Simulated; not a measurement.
Single-point calculation, with input and output: CH₄O₂Si

- system: CH₄O₂Si, SMILES O=C=O.[SiH4]
- method: RKS PBE-D4/STO-3G

The geometry is a complex of two molecules. The geometry comes from this level: PBE0-D4/def2-TZVP.

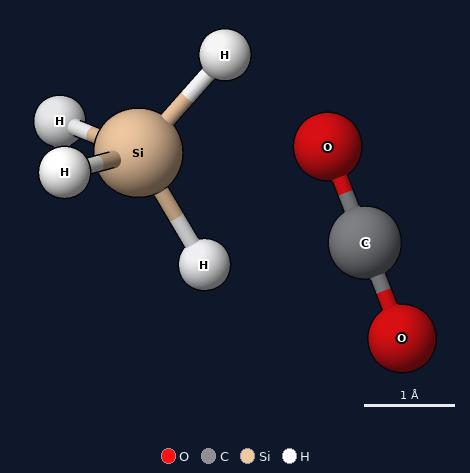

Figure 1. The structure as given in the input (ball-and-stick view, seen at a tilt). Bond lengths as drawn: C–O 1.16 Å and H–Si 1.48 to 1.49 Å.

Input
```yaml
crystal:
  periodic: [false, false, false]
  atoms:
    - {symbol: O, position_ang: [-0.373305, -1.270539, -2.761516]}
    - {symbol: C, position_ang: [-0.295796, -0.184639, -2.372251]}
    - {symbol: O, position_ang: [-0.218371, 0.903081, -1.984632]}
    - {symbol: Si, position_ang: [0.177685, 0.115262, 1.424452]}
    - {symbol: H, position_ang: [-0.997149, 1.019521, 1.366043]}
    - {symbol: H, position_ang: [1.403058, 0.854216, 1.032039]}
    - {symbol: H, position_ang: [-0.029853, -1.024328, 0.492434]}
    - {symbol: H, position_ang: [0.333730, -0.412674, 2.803332]}
basis:
  gaussian: {orbitals: STO-3G}
hamiltonian: {xc: pbe, dispersion: d4}
```

Command:
```bash
dft run in.yaml --threads 4 --pin off --events-out ev --progress --plain --max-ram 9574MiB
```

The program's output
```
Functional definition: PBE
  name "PBE"
  cite "Perdew, Burke & Ernzerhof, Phys. Rev. Lett. 77, 3865 (1996) doi:10.1103/PhysRevLett.77.3865"
  parent pbe
  parameter kappa = 0.804
  parameter beta = 0.06672455060314922
  exchange = pbe_x(kappa = kappa, mu = beta*pi^2/3)
  correlation = pbe_c(beta = beta)
356 factors; integrals over basis functions are off by at most 3.9e-5 eV
mean field evaluation 1: about -12899.4508 eV, gradient 3.0e1 eV
mean field evaluation 2: about -12896.0002 eV, gradient 4.8e1 eV
mean field evaluation 4: about -12901.9662 eV, gradient 3.6e0 eV
mean field evaluation 8: about -12901.9195 eV, gradient 2.6e-2 eV
mean field -12901.91953662 eV, -474.1367977357 hartree, gradient 4.1e-5 eV, S^2 0.000000; 0 other end points of the search recorded, 0 dependent functions left out
reference -12901.91955370 eV, -474.1367983632 hartree; 20, 20 occupied and 8, 8 virtual orbitals, 356 factors
Total energy: -12902.02115921 eV, -474.1405322969 hartree
```

Summary

| quantity | value |
| --- | --- |
| outcome | converged |
| total energy | −12902.0212 eV |
| mean-field energy | −12901.9196 eV |
| dispersion energy | −0.1016 eV |
| SCF solution under orbital rotations | stable |
| hardware | 4 threads of Arm Neoverse V2, 23 GiB of memory available, shared host |
| peak memory | 0.48 GiB |

Cost: the PBE-D4/STO-3G run behind this (8 atoms in its input) took 0.2 s (wall time) on 4 threads of Arm Neoverse V2. The machine was shared, so the time is rough. The program was a development build.
